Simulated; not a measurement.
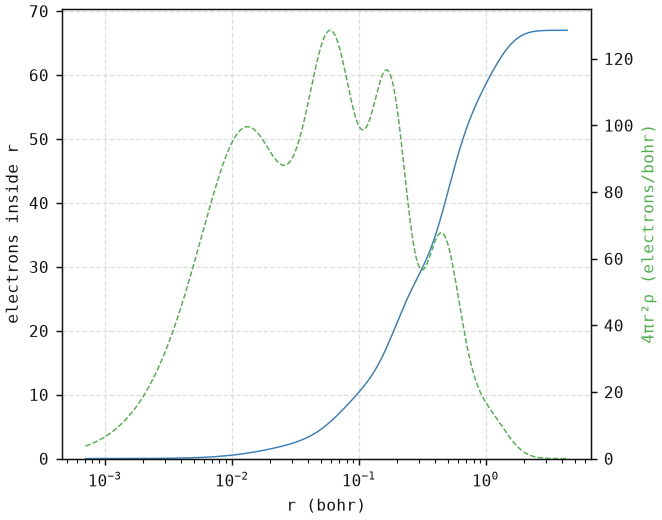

The number of electrons inside radius r (solid) and the radial density 4πr²ρ (dashed). The count levels off at 67 electrons. Half of them lie within 0.379 bohr, 90 % within 1.11 bohr and 99 % within 1.98 bohr. The radial density has minima at 0.0259, 0.107 and 0.316 bohr, where the count stands at 2.0, 11.1 and 29.8; these part the shells that the density resolves.

Run report: Lu⁴⁺, atomic calculation

- system: Lu⁴⁺ (Z = 71, 67 electrons) in the configuration [Xe] 4f13 (4f5/2: 6, 4f7/2: 7).
- method: Dirac Kohn-Sham, BLYP, spin-unpolarised, spherical densities, finite nucleus (the in-house radial solver)

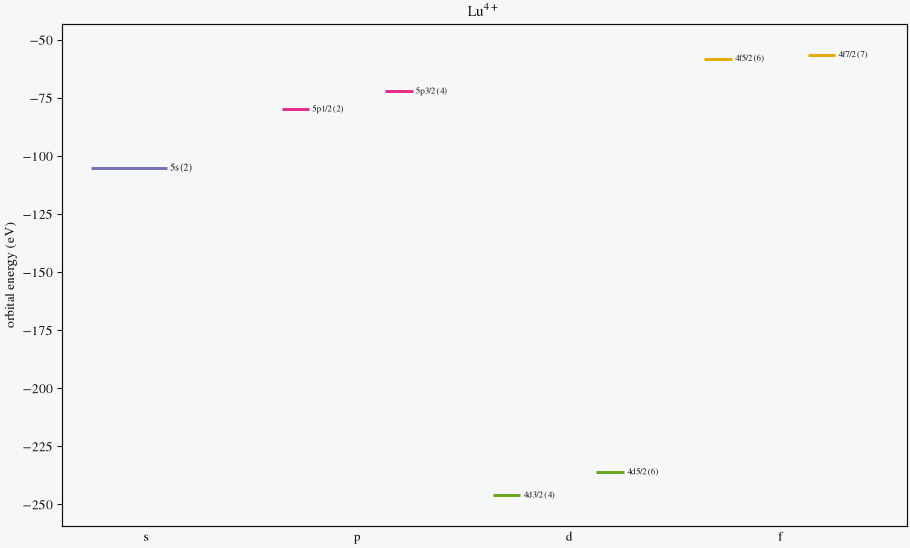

The outer levels are drawn (occupations in brackets, the lower j at the left of each column). The highest occupied level is 4f7/2 at −56.5 eV. The highest 5 occupied levels, from the top down, are 4f7/2 (−56.5 eV), 4f5/2 (−58.1 eV), 5p3/2 (−72.2 eV), 5p1/2 (−79.9 eV), 5s (−105.3 eV). Spin-orbit splittings: 4f 1.61 eV, 5p 7.71 eV, 4d 9.97 eV.

These pictures come from the run below.

**Input**
```
Z 71
configuration [Xe] 4f13
relativity Dirac
functional b88,lyp
spin unpolarised
j_filling energy
nucleus finite rms 5.37 fm
c 137.035999084
```

Energies in input and log are in hartree, lengths in bohr (the nuclear radius in fm).

The run was one of a batch that the task file lists, launched with:
```bash
python <driver script> task.json out
```

**The program's output**
```
1s1/2   1   2.0000       -2322.50660819
2s1/2   1   2.0000        -396.61728498
2p1/2   1   2.0000        -378.71599230
2p3/2   1   4.0000        -337.63832750
3s1/2   1   2.0000         -91.28335505
3p1/2   1   2.0000         -83.34815687
3p3/2   1   4.0000         -74.58820123
3d3/2   1   4.0000         -61.08869300
3d5/2   1   6.0000         -59.17616485
4s1/2   1   2.0000         -19.60612926
4p1/2   1   2.0000         -16.37169339
4p3/2   1   4.0000         -14.37074924
4d3/2   1   4.0000          -9.04446049
4d5/2   1   6.0000          -8.67799687
4f5/2   1   6.0000          -2.13616680
4f7/2   1   7.0000          -2.07695850
5s1/2   1   2.0000          -3.86936221
5p1/2   1   2.0000          -2.93807041
5p3/2   1   4.0000          -2.65462809
Etot -14576.935020109264
Ekin 16244.913468415103
Encl -36126.691638389835
Eh 5606.29876369583
Exc -301.45561383036153
err 7.634506587055581e-09
it 15
```

**Orbitals**

```
orbital  occupation  energy (eV)  ⟨r⟩ (bohr)  outer maximum (bohr)
     1s           2     −63198.6     0.01932                0.0121
     2s           2     −10792.5     0.08125                0.0695
  2p1/2           2     −10305.4     0.06740                0.0519
  2p3/2           4      −9187.6     0.07501                0.0584
     3s           2      −2483.9      0.2122                 0.196
  3p1/2           2      −2268.0      0.2020                 0.184
  3p3/2           4      −2029.6      0.2162                 0.197
  3d3/2           4      −1662.3      0.1899                 0.155
  3d5/2           6      −1610.3      0.1942                 0.159
     4s           2     −533.510      0.4774                 0.446
  4p1/2           2     −445.496      0.4844                 0.447
  4p3/2           4     −391.048      0.5168                 0.476
  4d3/2           4     −246.112      0.5392                 0.475
  4d5/2           6     −236.140      0.5505                 0.484
     5s           2     −105.291       1.144                  1.03
  5p1/2           2      −79.949       1.261                  1.11
  5p3/2           4      −72.236       1.354                  1.19
  4f5/2           6      −58.128      0.6777                 0.463
  4f7/2           7      −56.517      0.6888                 0.468
```

**Results in brief**

```tsv
quantity	value
outcome	converged
total energy	−14576.9350 hartree
kinetic energy	16244.9135 hartree
electron–nucleus energy	−36126.6916 hartree
Hartree energy	5606.2988 hartree
exchange–correlation energy	−301.455614 hartree
radius at density 0.001 e/bohr³	2.92 bohr
SCF iterations	15
hardware	1 CPU thread, shared host
```

The run behind this needed 0.19 s of wall time on one thread (processor not recorded).
